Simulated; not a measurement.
## TaN: single-point calculation

- system: TaN (4 atoms in the cell)
- method: DFT PBE, scalar-relativistic, plane waves, PAW, no spin polarisation

The structure derives from an entry of the Crystallography Open Database. Figures and captions count atoms from 1; the log counts them from 0 in places.

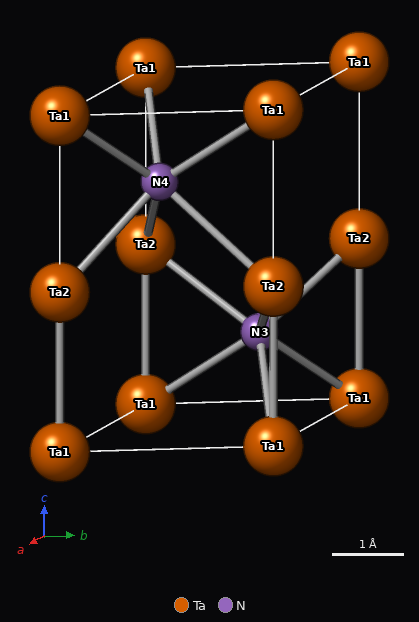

Fig. 1: The structure as given in the input (ball-and-stick view of the cell of the calculation, seen slightly off an axis; atoms are numbered from 1 in the order of the input).

### Input
```yaml
crystal:
  lattice:
    - [3.048, 0.0, 0.0]
    - [-1.524, 2.6396454307, 0.0]
    - [0.0, 0.0, 4.918]
  atoms:
    - { symbol: Ta, position: [0.0, 0.0, 0.0] }
    - { symbol: Ta, position: [-0.021953946, -0.0088555402, 0.4718986507] }
    - { symbol: "N", position: [0.3333333333, 0.6666666667, 0.25] }
    - { symbol: "N", position: [0.6666666667, 0.3333333333, 0.75] }
basis:
  ecutwfc: 500
  fft_grid_basis: typed
kpoints:
  mp_grid: { grid: [12, 12, 6] }
hamiltonian:
  xc: pbe
  pseudopotentials: { kind: paw }
scf:
  occupations: { method: gaussian, width: 0.05 }
output:
  forces: true
  stress: true
  eigenvalues: true
  bader: true
  write_density: true
  volumetric_format: npy
```

Hardware: 2 threads of Arm Neoverse N1, 98 GiB of memory available, shared host.

Launch command:
```bash
dft run input.yaml --threads 2 --pin off --max-ram 4096MiB --backend cpu --events-out ev --progress --plain --runs-dir out
```

### What the program printed
```
Engine: dft, aarch64-unknown-linux-gnu
Pseudopotentials: kind: paw
Pseudopotential: Ta, paw, valence charge 13, recommended cutoff 420 eV (normal), Ta.paw
Pseudopotential: N, paw, valence charge 5, recommended cutoff 420 eV (normal), N.paw
Functional definition: PBE
  parameter kappa = 0.804
  parameter beta = 0.06672455060314922
  exchange = pbe_x(kappa = kappa, mu = beta*pi^2/3)
  correlation = pbe_c(beta = beta)
Crystal: 4 atoms, lattice volume = 39.568 Å³
Basis set: ecut = 500 eV, 1001 PW (Γ), exchange–correlation on 48×48×72 points (8 copies of the dense FFT grid, shifted against one another)
Bands: 22, of which v1, the nominal top of the filled ones, is band 18 counted from 1 (17 counted from 0)
Symmetry: 1 space group operations
Space group: P1 (ITA 1), of the structure as read, at distance tolerance 3.4e-5 Å
k-points: 436 of 864 (time reversal used)
Non-local potential: Ta, projectors of the file, l = 0: 3, l = 1: 2, l = 2: 2, l = 3: 1
Non-local potential: N, projectors of the file, l = 0: 2, l = 1: 2, l = 2: 1
PAW form: soft (Blöchl's): semilocal exchange-correlation on the pseudo side does not see the compensation charge
PAW one-centre angular grid: Ta, 590 points (default); XC on 64 Gauss nodes
PAW one-centre angular grid: N, 110 points (default); XC on 64 Gauss nodes
Initial density: superposition of atomic densities (neutral atoms: chi_scale 0, normalization atom), corrected by the library's trained network
Initial wavefunctions: pseudopotential atomic-orbital guess
Functional: x = pbe(κ = 0.804, μ = 0.2195149727645171), c = pbe(β = 0.06672455060314922)
SCF iter   1: F=—  HF=-20633.059640 eV  |F-HF|=—  |Δ(HF+E_count)|=         —  Δρ=1.51e-2  dr2=5.01e-2  ethr=1.77e-3  ⟨swp⟩=6.0  Hψ=45371  notcnv=0
preconditioner: auto → Kerker (q_TF=auto, 2.686 Å⁻¹)  [metal: Δε(μ)=0.008 eV  Ē_g=10.041 eV  σ=0.050 eV  W_gap=0.09  n_scr=10 (ndim 8)  ℏωp=26.4 eV  f_vac=0.000  D(μ)=1.73/eV (n_scr^D=22)]
SCF iter   2: F=—  HF=-20633.051921 eV  |F-HF|=—  |Δ(HF+E_count)|=   7.72e-3  Δρ=8.67e-3  dr2=1.48e-2  ethr=1.39e-4  ⟨swp⟩=1.2  Hψ=13187  notcnv=0
SCF iter   3: F=—  HF=-20633.049239 eV  |F-HF|=—  |Δ(HF+E_count)|=   2.68e-3  Δρ=1.39e-3  dr2=8.35e-4  ethr=4.12e-5  ⟨swp⟩=2.6  Hψ=14717  notcnv=0
SCF iter   4: F=—  HF=-20633.049110 eV  |F-HF|=—  |Δ(HF+E_count)|=   1.29e-4  Δρ=3.97e-4  dr2=5.87e-5  ethr=2.32e-6  ⟨swp⟩=2.0  Hψ=13291  notcnv=0
SCF iter   5: F=—  HF=-20633.049167 eV  |F-HF|=—  |Δ(HF+E_count)|=   5.70e-5  Δρ=9.88e-5  dr2=8.20e-6  ethr=1.63e-7  ⟨swp⟩=2.3  Hψ=13398  notcnv=0
SCF iter   6: F=—  HF=-20633.049165 eV  |F-HF|=—  |Δ(HF+E_count)|=   1.56e-6  Δρ=3.45e-5  dr2=7.38e-7  ethr=2.28e-8  ⟨swp⟩=2.2  Hψ=13068  notcnv=0  defer=1
SCF iter   7: F=-20633.049165 eV  HF=-20633.049165 eV  |F-HF|=1.47e-8  |Δ(HF+E_count)|=   8.10e-8  Δρ=7.65e-6  dr2=3.62e-8  ethr=2.78e-10  ⟨swp⟩=6.3  Hψ=44670  notcnv=0
SCF 1 converged in 7 iterations: F = -20633.049165 eV  dr2 = 3.62e-8
  greatest PAW one-centre occupation: 0.999 electrons in one spin orbital (limit 2), on the Ta atom at site 1 (counted from 0), in its partial waves of l = 0
```

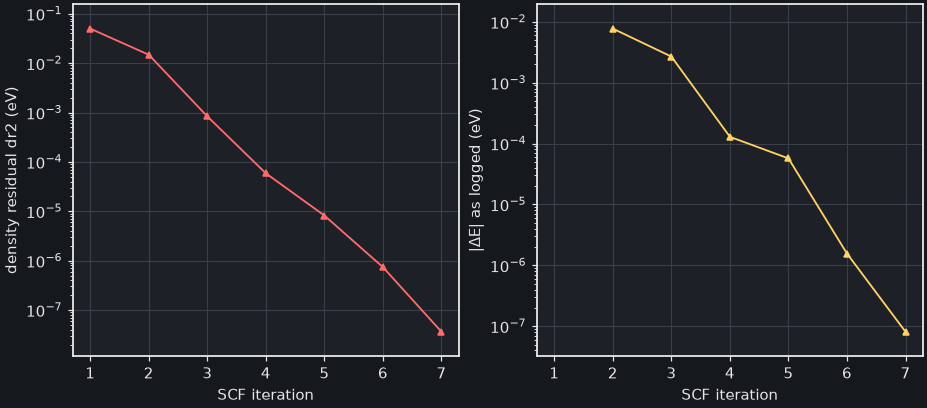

Fig. 2: Convergence of the self-consistent field: density residual dr2 and size of the energy change against the SCF iteration. The residual falls at every step.

```
SCF converged after 7 iterations
Free energy (F): -20633.049165 eV
Harris-Foulkes:  -20633.049165 eV  (|F-HF|=1.47e-8)
Internal energy: -20633.046810 eV  (E = F + TS)
E sigma→0 (E₀):  -20633.047988 eV
Entropy (-TS):   -0.002355 eV (-0.589 meV/atom)
Fermi energy:    22.909999 eV
--- Per-component energies (eV) ---
  E_band       = -33.536882
  E_kinetic    = 1023.115251
  E_local      = -1172.248353  (includes V_loc(G=0)·N_el)
  E_nonlocal   = 126.175402
  E_hartree    = 415.913779
  E_xc         = -565.624283
  E_vxc        = -572.322196  (∫ρ·V_xc dr)
  E_paw        = -17052.667176  (= ΣΔE_a)
  E_vpaw       = -270.086769  (= ΣTr[D̂ρ^β])
  E_aug_tail   = 0.000220  (compensation charges beyond the density's cutoff)
  E_ewald      = -3407.711649
  E_smearing   = -0.002355  (= −TS)
  E_closure    = -0.000000  (closes the sum)
  Σ components = -20633.049165   (vs F -20633.049165, Δ=0.00e0)
--- Forces (eV/Å), atoms counted from 1 ---
  atom   1  Ta     0.09656481     0.04679906    -5.24664587
  atom   2  Ta     0.68970260     0.31191528     6.48097621
  atom   3  N     -0.61295542    -0.29200748    -0.91210080
  atom   4  N     -0.17332038    -0.06671092    -0.32223235
  max |Σ_I F_I| component: 8.38e-6 eV/Å
--- Stress (GPa, compression-positive) ---
       37.464741       2.045430       0.834867
        2.045430      35.611588       0.497281
        0.834868       0.497281     121.837405
  P = ⅓ Tr σ = 64.9712 GPa (649.712 kbar)
--- Band table (eV; the first three rows and the last of 436) ---
  k-point 0: bands = ["-45.9398", "-45.5743", "-14.3358", "-12.3861", "-12.3766", "-11.9617", "-11.9524", "-11.0408", "3.9655", "7.3084", "12.8261", "14.9055", "14.9371", "17.6100", "19.1987", "19.3003", "19.5270", "21.0395", "21.0962", "22.4551", "22.5041", "25.6753"]
  k-point 1: bands = ["-45.9237", "-45.5912", "-14.1808", "-12.3659", "-12.3559", "-11.9843", "-11.9752", "-11.2637", "4.1538", "7.0091", "13.2369", "15.0608", "15.0947", "17.5622", "18.6793", "18.7593", "19.6427", "21.2555", "21.2823", "23.0275", "23.0687", "26.1305"]
  k-point 2: bands = ["-45.8851", "-45.6313", "-13.7774", "-12.3170", "-12.3048", "-12.0396", "-12.0304", "-11.7975", "4.6479", "6.3321", "14.2327", "15.4756", "15.5194", "16.8530", "17.7347", "17.7993", "20.7828", "21.8611", "21.8919", "23.6549", "23.6873", "25.5831"]
  k-point 435: bands = ["-45.8074", "-45.6058", "-13.2861", "-13.1241", "-12.8635", "-12.4702", "-12.2472", "-12.0006", "5.7985", "6.5283", "13.9793", "14.3890", "15.9683", "16.7807", "16.9708", "17.2073", "21.1557", "21.9829", "25.0791", "25.7305", "26.5795", "26.6822"]
--- Bader charges: 4 sites ---
  site symbol  charge [e]  shift [e]
     0     Ta      1.7376     0.0012
     1     Ta      1.7277     0.0016
     2      N     -1.7419     0.0031
     3      N     -1.7235     0.0003
  estimated error of the sums over rays = 6.7e-4 e
```

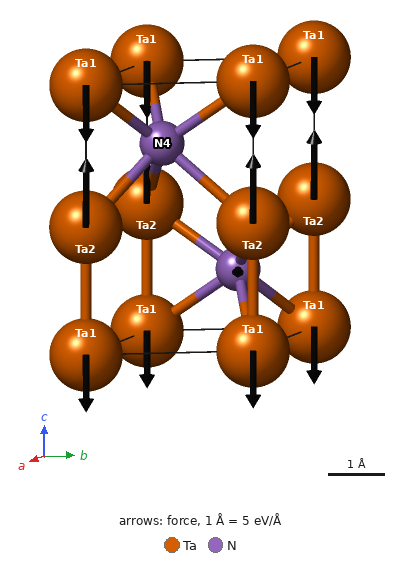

Fig. 3: Forces on the atoms as black arrows (ball-and-stick view of the cell of the calculation, seen slightly off an axis; atoms are numbered from 1 in the order of the input); the smallest are left out. The largest act on Ta2 (6.53 eV/Å); Ta1 (5.25 eV/Å). The geometry is not a stationary point of this energy.

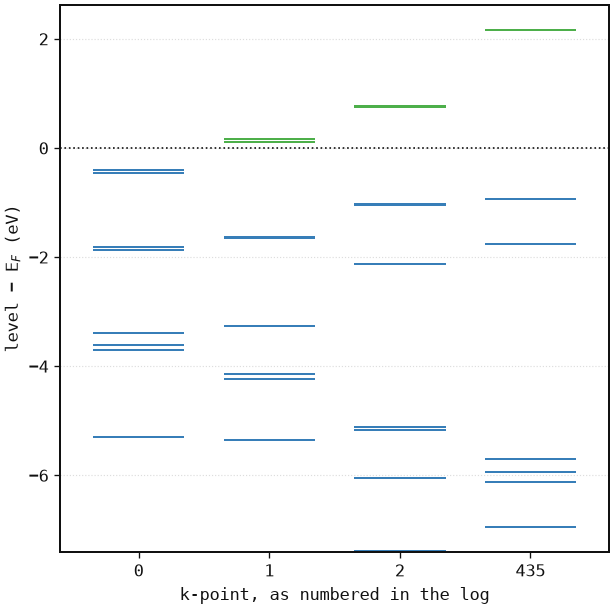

Fig. 4: Kohn–Sham levels near the Fermi level (dotted) at the few k-points that the log prints; levels within 0.02 eV of each other stand side by side. The system is metallic on the full mesh.

### Key numbers

| quantity | value |
| --- | --- |
| outcome | converged |
| space group (tolerance 0.01 Å) | P1 (1) |
| electrons treated | 36 |
| free energy | −20633.0492 eV |
| Fermi energy | 22.910 eV |
| gap on the k-point mesh | none (metallic) |
| pressure | 64.97 GPa |
| largest force (length of the vector) | 6.525 eV/Å |
| wall time | 94 s (CPU time 3.1 min) |
| peak memory | 0.68 GiB |

### Notes

Spin–orbit coupling is left out, which matters for Ta.
